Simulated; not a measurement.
# Which axis? Three views of ZrP₂

ZrP₂ in the orthorhombic space group Pnma, with a = 6.382 Å, b = 3.462 Å and c = 8.674 Å. The picture shows the structure after relaxing cell and atoms with LDA.

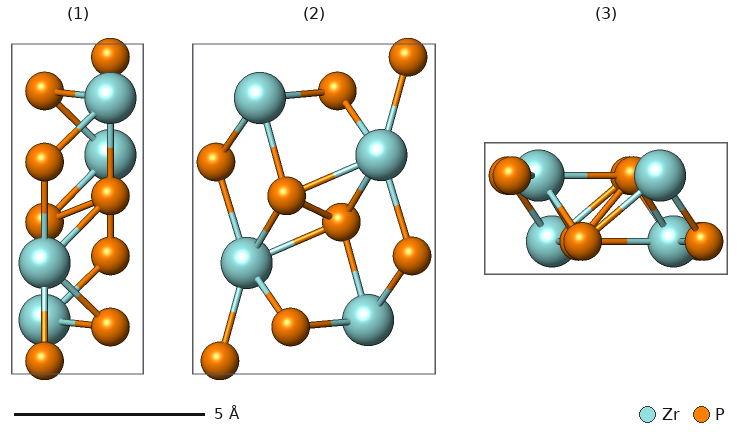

## Questions

1. Panel (1) looks down which axis?
2. Panel (2) looks down which axis?
3. Panel (3) looks down which axis?

## Answers

1. Down a: its outline is spanned by b and c (3.46 by 8.67 Å), which the scale bar confirms.
2. Down b: its outline is spanned by a and c (6.38 by 8.67 Å), which the scale bar confirms.
3. Down c: its outline is spanned by a and b (6.38 by 3.46 Å), which the scale bar confirms.

Run time: 45 s on 8 threads of Arm Neoverse V2, shared host (cell relaxation, LDA, ZrP2, 12 atoms, k-mesh 6×8×4, cutoff 420 eV).
